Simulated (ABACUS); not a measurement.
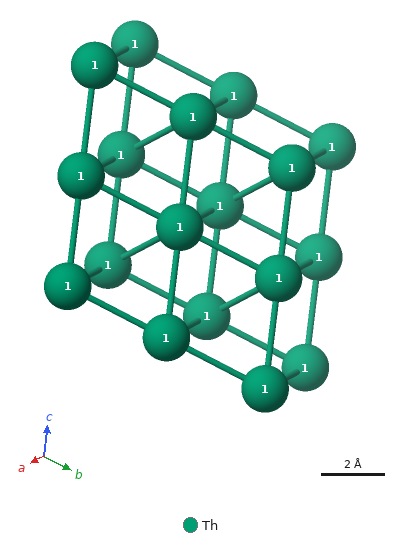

**Figure 1.** The structure as given in the input (ball-and-stick view of the cell of the calculation, repeated 1 × 2 × 2, seen slightly off an axis; atoms are numbered from 1 in the order of the input). An atom can appear more than once, as a periodic image. Near neighbours in the periodic cell (some may lie outside the picture): Th has 8 Th at 3.56 Å.

## Fields calculation of Th (part 1 of 3)

Th (Im-3m, 1 atom in the cell), computed with Kohn-Sham DFT of a periodic cell, LDA-PW92, spin-orbit coupling, PseudoDojo NC FR 0.4 PBE standard, unnamed-code NC actinides, spin-polarised (ABACUS 3.10.1).

The structure derives from an entry of the Crystallography Open Database.

### Output
```
ABACUS v3.10.1

               Atomic-orbital Based Ab-initio Computation at UStc

 ------------------------------------------------------------------------------------

 READING GENERAL INFORMATION
                           global_out_dir = OUT.Th/
                           global_in_card = INPUT
                               pseudo_dir = ./
                              orbital_dir = ./
                                    DSIZE = 4
                                    GSIZE = 1

 READING UNITCELL INFORMATION
                                    ntype = 1
                  lattice constant (Bohr) = 1.88973
              lattice constant (Angstrom) = 1

 READING ATOM TYPE 1
                               atom label = Th
                      L=0, number of zeta = 2
                      L=1, number of zeta = 1
                      L=2, number of zeta = 2
                      L=3, number of zeta = 1
             number of atom for this type = 1
               magnetization of element 1 = [ 0, 0, 0 ]

                        TOTAL ATOM NUMBER = 1
DIRECT COORDINATES
    atom                   x                   y                   z     mag                  vx                  vy                  vz
taud_Th1            0.0000000000        0.0000000000        0.0000000000  0.0000        0.0000000000        0.0000000000        0.0000000000

                          Volume (Bohr^3) = 234.257
                             Volume (A^3) = 34.7132

 Lattice vectors: (Cartesian coordinate: in unit of a_0)
               -2.055              +2.055              +2.055
               +2.055              -2.055              +2.055
               +2.055              +2.055              -2.055
 Reciprocal vectors: (Cartesian coordinate: in unit of 2 pi/a_0)
                   +0           +0.243309           +0.243309
            +0.243309                  +0           +0.243309
            +0.243309           +0.243309                  +0
 The esolver type has been set to : ksdft_lcao

                PAO radial cut off (Bohr) = 7

 Read in pseudopotential file is Th.upf
                     pseudopotential type = NC
          exchange-correlation functional = PBE
                 nonlocal core correction = 1
                        valence electrons = 22
                                     lmax = 3
                           number of zeta = 10
                     number of projectors = 14
                           L of projector = 0
                           L of projector = 0
                           L of projector = 1
                           L of projector = 1
                           L of projector = 1
                           L of projector = 1
                           L of projector = 2
                           L of projector = 2
                           L of projector = 2
                           L of projector = 2
                           L of projector = 3
                           L of projector = 3
                           L of projector = 3
                           L of projector = 3
 XC functional updated to : LDA_X+LDA_C_PW
          exchange-correlation functional = LDA_X+LDA_C_PW
     initial pseudo atomic orbital number = 44

 SETUP THE ELECTRONS NUMBER
            electron number of element Th = 22
      total electron number of element Th = 22
            AUTOSET number of electrons:  = 22
                           occupied bands = 22
                                   NLOCAL = 44
                                   NBANDS = 30
                                   NBANDS = 30
                                   NLOCAL = 44

%%%%%%%%%%%%%%%%%%%%%%%%%%%%%%%%%%%%%%%%%%%%%%%%%%%%%%%%%%%%%%%%%%%%%%%%%%%%%%%%%%%%%%%%%%%%%%%%%%%%%%%%%%
 Warning: the number of valence electrons in pseudopotential > 4 for Th: [Rn] 6d2 7s2
 Pseudopotentials with additional electrons can yield (more) accurate outcomes, but may be less efficient.
 If you're confident that your chosen pseudopotential is appropriate, you can safely ignore this warning.
%%%%%%%%%%%%%%%%%%%%%%%%%%%%%%%%%%%%%%%%%%%%%%%%%%%%%%%%%%%%%%%%%%%%%%%%%%%%%%%%%%%%%%%%%%%%%%%%%%%%%%%%%%

 SETUP THE PLANE WAVE BASIS
 energy cutoff for charge/potential (unit:Ry) = 400
            fft grid for charge/potential = [ 45, 45, 45 ]
                        fft grid division = [ 3, 3, 3 ]
        big fft grid for charge/potential = [ 15, 15, 15 ]
                                     nbxx = 900
                                     nrxx = 24300

 SETUP PLANE WAVES FOR CHARGE/POTENTIAL
                    number of plane waves = 31533
                         number of sticks = 1351

 PARALLEL PW FOR CHARGE/POTENTIAL
     PROC   COLUMNS(POT)             PW
        1            338           7884
        2            338           7884
        3            338           7884
        4            337           7881
 --------------- sum -------------------
        4           1351          31533
                            number of |g| = 278
                                  max |g| = 36.1116
                                  min |g| = 0.118399

----------- Double Check Mixing Parameters Begin ------------
mixing_type: broyden
mixing_beta: 0.4
mixing_gg0: 1
mixing_gg0_min: 0.1
mixing_beta_mag: 1.6
mixing_gg0_mag: 0
mixing_ndim: 8
----------- Double Check Mixing Parameters End ------------

 SETUP K-POINTS
                                    nspin = 4
                   Input type of k points = Monkhorst-Pack(Gamma)
                                   nkstot = 216
K-POINTS DIRECT COORDINATES
 KPOINTS    DIRECT_X    DIRECT_Y    DIRECT_Z  WEIGHT
       1  0.00000000  0.00000000  0.00000000  0.0046
       2  0.16666667  0.00000000  0.00000000  0.0046
       3  0.33333333  0.00000000  0.00000000  0.0046
       4  0.50000000  0.00000000  0.00000000  0.0046
       5  0.66666667  0.00000000  0.00000000  0.0046
       6  0.83333333  0.00000000  0.00000000  0.0046
       7  0.00000000  0.16666667  0.00000000  0.0046
       8  0.16666667  0.16666667  0.00000000  0.0046
       9  0.33333333  0.16666667  0.00000000  0.0046
      10  0.50000000  0.16666667  0.00000000  0.0046
      11  0.66666667  0.16666667  0.00000000  0.0046
      12  0.83333333  0.16666667  0.00000000  0.0046
      13  0.00000000  0.33333333  0.00000000  0.0046
      14  0.16666667  0.33333333  0.00000000  0.0046
      15  0.33333333  0.33333333  0.00000000  0.0046
      16  0.50000000  0.33333333  0.00000000  0.0046
      17  0.66666667  0.33333333  0.00000000  0.0046
      18  0.83333333  0.33333333  0.00000000  0.0046
      19  0.00000000  0.50000000  0.00000000  0.0046
      20  0.16666667  0.50000000  0.00000000  0.0046
      21  0.33333333  0.50000000  0.00000000  0.0046
      22  0.50000000  0.50000000  0.00000000  0.0046
      23  0.66666667  0.50000000  0.00000000  0.0046
      24  0.83333333  0.50000000  0.00000000  0.0046
      25  0.00000000  0.66666667  0.00000000  0.0046
      26  0.16666667  0.66666667  0.00000000  0.0046
      27  0.33333333  0.66666667  0.00000000  0.0046
      28  0.50000000  0.66666667  0.00000000  0.0046
      29  0.66666667  0.66666667  0.00000000  0.0046
      30  0.83333333  0.66666667  0.00000000  0.0046
[... 186 further k points ...]

           k-point number in this process = 216
       minimum distributed K point number = 216

[... K-POINTS CARTESIAN COORDINATES: 216 rows ...]

[... K-POINTS DIRECT COORDINATES: 216 rows ...]

 SETUP PLANE WAVES FOR WAVE FUNCTIONS
     energy cutoff for wavefunc (unit:Ry) = 100
              fft grid for wave functions = [ 45, 45, 45 ]
                    number of plane waves = 7419
                         number of sticks = 523

 PARALLEL PW FOR WAVE FUNCTIONS
     PROC   COLUMNS(POT)             PW
        1            130           1854
        2            131           1855
        3            131           1855
        4            131           1855
 --------------- sum -------------------
        4            523           7419

 SET NONLOCAL PSEUDOPOTENTIAL PROJECTORS
 max number of nonlocal projetors among all species is 14

 -------------------------------------------
 SELF-CONSISTENT
 -------------------------------------------

 SETUP SEARCHING RADIUS FOR PROGRAM TO SEARCH ADJACENT ATOMS
                  longest orb rcut (Bohr) = 7
   longest nonlocal projector rcut (Bohr) = 2.18
                     search radius (Bohr) = 18.4
              searching radius is (Bohr)) = 18.4
         searching radius unit is (Bohr)) = 1.89
                         PeriodicBoundary = 1
                        Radius(unit:lat0) = 9.72
                                   glayer = [ 5, 5, 5 ]
                             glayer_minus = [ 4, 4, 4 ]

Find the coordinate range of the input atom(unit:lat0).
                                  min_tau = [ -24.7, -24.7, -24.7 ]
                                  max_tau = [ 24.7, 24.7, 24.7 ]
                                BoxNumber = [ 9, 9, 9 ]

 SETUP EXTENDED REAL SPACE GRID FOR GRID INTEGRATION
                          real space grid = [ 45, 45, 45 ]
                 big cell numbers in grid = [ 15, 15, 15 ]
             meshcell numbers in big cell = [ 3, 3, 3 ]
                        extended fft grid = [ 20, 20, 20 ]
                dimension of extened grid = [ 56, 56, 56 ]
                            UnitCellTotal = 125
              Atom number in sub-FFT-grid = 1
    Local orbitals number in sub-FFT-grid = 44
                                ParaV.nnr = 31460
                                 init_chg = atomic

 LCAO ALGORITHM --------------- ION=   1  ELEC=   1--------------------------------
total magnetism (Bohr mag/cell)	5.55969e-16	-7.53927e-16	-6.85443e-16
       absolute magnetism (Bohr mag/cell) = 2.82679e-15

 Density error is 0.0165404598204
----------------------------------------------------------
     Energy           Rydberg                 eV
----------------------------------------------------------
 E_KohnSham     -346.9443192078      -4720.4196299563
 E_Harris       -348.5576656229      -4742.3703340498
 E_Fermi        1.2876035708         17.5187453276
----------------------------------------------------------

 LCAO ALGORITHM --------------- ION=   1  ELEC=   2--------------------------------
total magnetism (Bohr mag/cell)	1.6351e-15	-1.21596e-15	-6.46095e-16
       absolute magnetism (Bohr mag/cell) = 4.24039e-15

 Density error is 0.00942783010238
----------------------------------------------------------
     Energy           Rydberg                 eV
----------------------------------------------------------
 E_KohnSham     -346.9414962184      -4720.3812212152
 E_Harris       -347.8511302099      -4732.7574265949
 E_Fermi        1.2821097414         17.4439979441
----------------------------------------------------------

 LCAO ALGORITHM --------------- ION=   1  ELEC=   3--------------------------------
total magnetism (Bohr mag/cell)	-1.12115e-16	7.36361e-16	-3.19229e-15
       absolute magnetism (Bohr mag/cell) = 3.94895e-15

 Density error is 0.00102706125898
----------------------------------------------------------
     Energy           Rydberg                 eV
----------------------------------------------------------
 E_KohnSham     -346.9421167535      -4720.3896640291
 E_Harris       -346.9351067942      -4720.2942886402
 E_Fermi        1.2746060387         17.3419048310
----------------------------------------------------------

 LCAO ALGORITHM --------------- ION=   1  ELEC=   4--------------------------------
total magnetism (Bohr mag/cell)	-2.94262e-16	9.73132e-17	-7.77259e-16
       absolute magnetism (Bohr mag/cell) = 2.39532e-15

 Density error is 0.000548457685545
----------------------------------------------------------
     Energy           Rydberg                 eV
----------------------------------------------------------
 E_KohnSham     -346.9421085854      -4720.3895528960
 E_Harris       -346.9973320693      -4721.1409069409
 E_Fermi        1.2750003700         17.3472699839
----------------------------------------------------------

 LCAO ALGORITHM --------------- ION=   1  ELEC=   5--------------------------------
total magnetism (Bohr mag/cell)	8.94696e-16	1.75686e-15	-9.11398e-16
       absolute magnetism (Bohr mag/cell) = 3.99815e-15

 Density error is 2.87898929005e-05
----------------------------------------------------------
     Energy           Rydberg                 eV
----------------------------------------------------------
 E_KohnSham     -346.9421108922      -4720.3895842818
 E_Harris       -346.9437413983      -4720.4117684557
 E_Fermi        1.2745626326         17.3413142611
----------------------------------------------------------

 LCAO ALGORITHM --------------- ION=   1  ELEC=   6--------------------------------
total magnetism (Bohr mag/cell)	1.57701e-15	-1.84937e-16	1.05521e-15
       absolute magnetism (Bohr mag/cell) = 3.52056e-15

 Density error is 1.17456660389e-06
----------------------------------------------------------
     Energy           Rydberg                 eV
----------------------------------------------------------
 E_KohnSham     -346.9421108940      -4720.3895843063
 E_Harris       -346.9421190950      -4720.3896958861
 E_Fermi        1.2745438209         17.3410583156
----------------------------------------------------------

 LCAO ALGORITHM --------------- ION=   1  ELEC=   7--------------------------------
total magnetism (Bohr mag/cell)	1.24216e-15	-1.20655e-15	-1.63855e-15
       absolute magnetism (Bohr mag/cell) = 3.37029e-15

 Density error is 3.60893461176e-07
----------------------------------------------------------
     Energy           Rydberg                 eV
----------------------------------------------------------
 E_KohnSham     -346.9421108941      -4720.3895843071
 E_Harris       -346.9420851348      -4720.3892338346
 E_Fermi        1.2745434087         17.3410527070
----------------------------------------------------------

 LCAO ALGORITHM --------------- ION=   1  ELEC=   8--------------------------------
total magnetism (Bohr mag/cell)	1.72159e-17	-9.48103e-17	2.68291e-15
       absolute magnetism (Bohr mag/cell) = 3.42597e-15

 Density error is 1.59872874417e-08
----------------------------------------------------------
     Energy           Rydberg                 eV
----------------------------------------------------------
 E_KohnSham     -346.9421108940      -4720.3895843064
 E_KS(sigma->0) -346.9406409337      -4720.3695844709
 E_Harris       -346.9421116072      -4720.3895940094
 E_band         -46.8735469858       -637.7473244769
 E_one_elec     -159.4465129678      -2169.3811025931
 E_Hartree      75.0212239461        1020.7161166004
 E_xc           -35.7287451555       -486.1145165040
 E_Ewald        -226.7851367963      -3085.5700821387
 E_entropy(-TS) -0.0029399205        -0.0399996710
 E_descf        0.0000000000         0.0000000000
 E_exx          0.0000000000         0.0000000000
 E_Fermi        1.2745436316         17.3410557396
----------------------------------------------------------

 charge density convergence is achieved
 final etot is -4720.3895843 eV
 EFERMI = 17.34105574 eV
The vacuum level is 16.97141984 eV
```

Run time: a run of the ABACUS calculation behind this needed 5.3 s on 4 MPI ranks of Intel Xeon 6975P-C (Granite Rapids). The host was shared, so the time is rough.
